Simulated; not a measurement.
# Optical absorption of CsPbBr₃ by r²SCAN, LDA and PBEsol

CsPbBr₃ (space group Pnma, No. 62), a = 8.244 Å, b = 11.735 Å and c = 8.198 Å. The same cell was run with r²SCAN, LDA and PBEsol on 4 × 2 × 4 k-points with the bands interpolated in between, for independent particles. The plot shows ε₂ for a field along the crystal's 11.74 Å period.

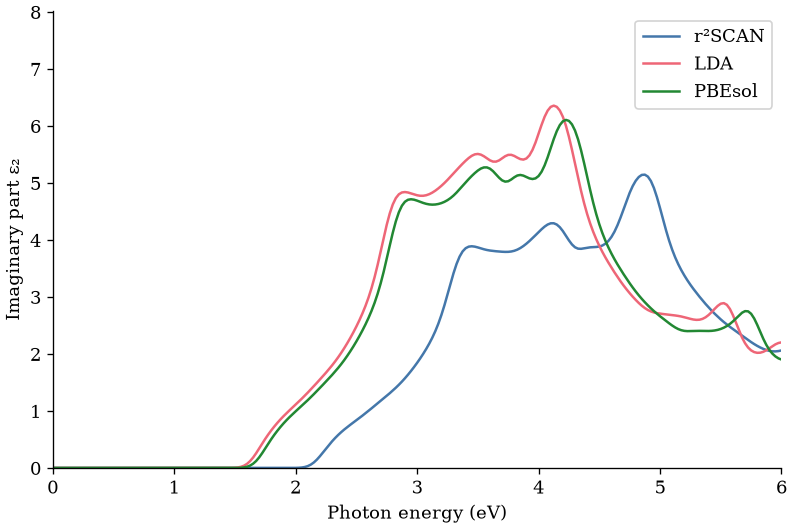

| functional | smallest vertical gap (eV) | ε∞, field along the crystal's 11.74 Å period |
| --- | --- | --- |
| r²SCAN | 2.18 | 4.43 |
| LDA | 1.66 | 5.37 |
| PBEsol | 1.71 | 5.22 |

r²SCAN opens the widest vertical gap, 2.18 eV, 0.52 eV more than LDA, and has the lowest ε∞. The attraction between electron and hole is left out; it would move strength to lower energies. Local fields are left out. These functionals as a rule give too small a gap, while the missing spin–orbit coupling, sizeable for Pb, as a rule widens it.

Unless a measurement is named, the values are calculated.

Wall times of the underlying runs (SCF, optical response and bands, CsPbBr3, 20 atoms, k-mesh 3×2×3, dense mesh 4×2×4), all on 8 threads of Arm Neoverse V1, shared host:

| level | cutoff | wall time |
| --- | --- | --- |
| PBEsol | 420 eV | 6.6 min |
| LDA | 420 eV | 6.6 min |
| r2SCAN | 500 eV | 10 min |
